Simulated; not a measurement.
**Single-point calculation, with input and output: Cu**

The run: single-point calculation of Cu (Fm-3m, 1 atom in the cell). Method and program: DFT, PBEsol, plane waves, PAW, no spin polarisation.

The structure derives from a Materials Project entry. Some settings of this run were made unusual or wrong on purpose. Figures and captions count atoms from 1; the log counts them from 0 in places.

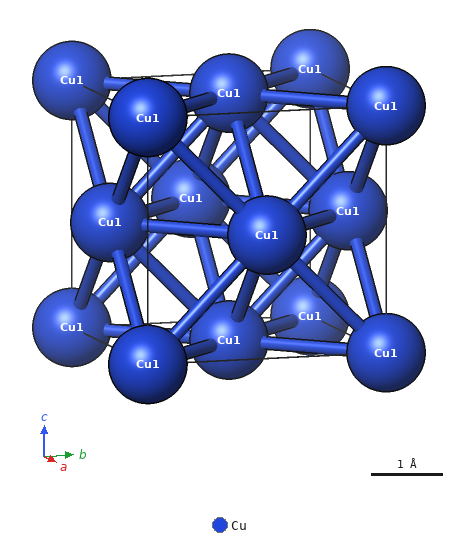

The structure as given in the input (ball-and-stick view of the cell 4 times as large as that of the calculation, set on its symmetry axes, seen slightly off an axis; atoms are numbered from 1 in the order of the input). Near neighbours in the crystal (not all of them lie inside the picture): Cu has 12 Cu at 2.50 Å.

**Outcome**

- outcome: converged
- space group (tolerance 0.01 Å): Fm-3m (225)
- electrons treated: 19
- free energy: −6592.2018 eV
- Fermi energy: 20.026 eV
- gap on the k-point mesh: none (metallic)
- pressure: 47.15 GPa
- largest force (length of the vector): under 0.001 eV/Å
- hardware: 1 thread of Arm Neoverse V1, 24 GiB of memory available, shared host
- wall time: 3.5 s
- peak memory: 0.31 GiB

The input was spoiled on purpose: a smearing of electronvolts (`scf.occupations`). So wide a smearing fills empty bands and washes out gaps and moments. The run converged all the same; its numbers are those of the faulty input and shouldn't be used.

**The input**
```yaml
crystal:
  lattice:
    - [0.0, 1.765259382, 1.765259382]
    - [1.765259382, 0.0, 1.765259382]
    - [1.765259382, 1.765259382, 0.0]
  atoms:
    - { symbol: Cu, position: [0.0, 0.0, 0.0] }
basis:
  ecutwfc: 420
kpoints:
  mp_grid: { grid: [20, 20, 20] }
hamiltonian:
  xc: pbesol
scf:
  occupations: { method: fermi_dirac, width: 2.0 }
  max_iter: 80
output:
  forces: true
  eigenvalues: true
  stress: true
```

Run as:
```bash
dft run input.yaml --threads 1 --pin off --max-ram 2560MiB --backend cpu --events-out ev --progress --plain --runs-dir out
```

**What the program printed**
```
band count auto-derived: 20 (N_el = 19.0; filled up to band 10; 14 by the electrons, moments and atoms)
Engine: dft, aarch64-unknown-linux-gnu
Pseudopotentials: kind: paw
Pseudopotential: Cu, paw, valence charge 19, recommended cutoff 420 eV (normal), Cu.paw
Functional definition: PBEsol
  exchange = pbesol_x
  correlation = pbesol_c
Crystal: 1 atoms, lattice volume = 11.002 Å³
Basis set: ecut = 420 eV, 181 PW (Γ), exchange–correlation on 36×36×36 points (8 copies of the dense FFT grid, shifted against one another)
Bands: 20, of which v1, the nominal top of the filled ones, is band 10 counted from 1 (9 counted from 0)
Symmetry: 48 space group operations
Space group: Fm-3m (ITA 225), of the structure as read, at distance tolerance 2.2e-5 Å
k-points: 256 of 8000
Non-local potential: Cu, projectors of the file, l = 0: 3, l = 1: 2, l = 2: 3, l = 3: 1
PAW form: soft (Blöchl's): semilocal exchange-correlation on the pseudo side does not see the compensation charge
PAW frozen core: Cu, regenerated for the run's functional, and the local potential with it (the file was generated under x = pbe(κ = 0.804, μ = 0.2195149727645171), c = pbe(β = 0.06672455060314922))
PAW one-centre angular grid: Cu, 590 points (default); XC on 64 Gauss nodes
Initial density: superposition of atomic densities (neutral atoms: chi_scale 0, normalization atom), corrected by the library's trained network
Initial wavefunctions: pseudopotential atomic-orbital guess
Functional: x = pbesol(κ = 0.804, μ = 0.12345679012345678), c = pbesol(β = 0.046)
SCF iter   1: F=—  HF=-6592.414729 eV  |F-HF|=—  |Δ(HF+E_count)|=         —  Δρ=1.29e-1  dr2=1.06e0  ethr=1.77e-3  ⟨swp⟩=4.6  Hψ=22631  notcnv=0
preconditioner: auto → none  [metal: Δε(μ)=0.074 eV  Ē_g=31.648 eV  σ=2.000 eV  W_gap=0.01  n_scr=0 (ndim 8)  ℏωp=37.1 eV  f_vac=0.000  D(μ)=0.52/eV (n_scr^D=0)]
SCF iter   2: F=—  HF=-6592.203937 eV  |F-HF|=—  |Δ(HF+E_count)|=   2.11e-1  Δρ=2.28e-2  dr2=3.83e-2  ethr=1.77e-3  ⟨swp⟩=1.0  Hψ=7188  notcnv=0
SCF iter   3: F=—  HF=-6592.201718 eV  |F-HF|=—  |Δ(HF+E_count)|=   2.22e-3  Δρ=8.03e-3  dr2=4.41e-3  ethr=2.02e-4  ⟨swp⟩=1.0  Hψ=5880  notcnv=0
SCF iter   4: F=—  HF=-6592.201792 eV  |F-HF|=—  |Δ(HF+E_count)|=   7.33e-5  Δρ=1.63e-4  dr2=1.01e-6  ethr=2.32e-5  ⟨swp⟩=1.0  Hψ=5125  notcnv=0
SCF iter   5: F=—  HF=-6592.201798 eV  |F-HF|=—  |Δ(HF+E_count)|=   6.63e-6  Δρ=1.80e-5  dr2=2.89e-8  ethr=5.31e-9  ⟨swp⟩=2.0  Hψ=8439  notcnv=0
SCF iter   6: F=-6592.201798 eV  HF=-6592.201798 eV  |F-HF|=2.73e-12  |Δ(HF+E_count)|=   1.19e-8  Δρ=9.75e-7  dr2=4.71e-11  ethr=1.52e-10  ⟨swp⟩=4.0  Hψ=20848  notcnv=0
SCF 1 converged in 6 iterations: F = -6592.201798 eV  dr2 = 4.71e-11
  greatest PAW one-centre occupation: 1.000 electrons in one spin orbital (limit 2), on the Cu atom at site 0 (counted from 0), in its partial waves of l = 0
SCF converged after 6 iterations
Free energy (F): -6592.201798 eV
Harris-Foulkes:  -6592.201798 eV  (|F-HF|=2.73e-12)
Internal energy: -6585.122275 eV  (E = F + TS)
E sigma→0 (E₀):  -6588.662037 eV
Entropy (-TS):   -7.079523 eV (-7079.523 meV/atom)
Fermi energy:    20.026113 eV
--- Per-component energies (eV) ---
  E_band       = -347.758169
  E_kinetic    = 299.355593
  E_local      = -3884.918915  (includes V_loc(G=0)·N_el)
  E_nonlocal   = 378.595524
  E_hartree    = 1700.158102
  E_xc         = -90.546360
  E_vxc        = -117.398138  (∫ρ·V_xc dr)
  E_paw        = -1612.638638  (= ΣΔE_a)
  E_vpaw       = -423.708418  (= ΣTr[D̂ρ^β])
  E_aug_tail   = 0.000241  (compensation charges beyond the density's cutoff)
  E_ewald      = -3375.334026
  E_core_change = 0.206202  (= ΣΔE_core)
  E_smearing   = -7.079523  (= −TS)
  E_closure    = 0.000000  (closes the sum)
  Σ components = -6592.201798   (vs F -6592.201798, Δ=0.00e0)
--- Forces (eV/Å), atoms counted from 1 ---
  atom   1  Cu    -0.00000000    -0.00000000    -0.00000000
  max |Σ_I F_I| component: 1.97e-31 eV/Å
--- Stress (GPa, compression-positive) ---
       47.145437       0.000000      -0.000000
        0.000000      47.145437       0.000000
        0.000000       0.000000      47.145437
  P = ⅓ Tr σ = 47.1454 GPa (471.454 kbar)
--- Band table (eV; the first three rows and the last of 256) ---
  k-point 0: bands = ["-95.3582", "-52.7630", "-52.7630", "-52.7630", "8.1453", "14.0963", "14.0963", "14.0963", "14.9689", "14.9689", "41.3882", "44.3104", "44.3104", "44.3104", "46.7029", "46.7029", "46.7029", "50.8445", "55.7183", "55.7183"]
  k-point 1: bands = ["-95.3578", "-52.7664", "-52.7635", "-52.7635", "8.2413", "14.0766", "14.1150", "14.1150", "14.9617", "14.9617", "40.8905", "42.9939", "43.9689", "43.9689", "47.1694", "47.1694", "47.9880", "51.3164", "54.5483", "54.5483"]
  k-point 2: bands = ["-95.3565", "-52.7762", "-52.7650", "-52.7650", "8.5262", "14.0228", "14.1651", "14.1651", "14.9455", "14.9455", "38.8562", "42.2563", "43.3336", "43.3336", "48.1711", "48.1711", "48.6996", "52.8601", "52.8601", "53.2393"]
  k-point 255: bands = ["-95.3335", "-52.8542", "-52.8542", "-52.8160", "12.9962", "13.6235", "13.6235", "14.9431", "15.7357", "24.3728", "24.3728", "26.5512", "27.3736", "47.2721", "47.2721", "48.6828", "53.6197", "66.7965", "66.7965", "67.9770"]
```
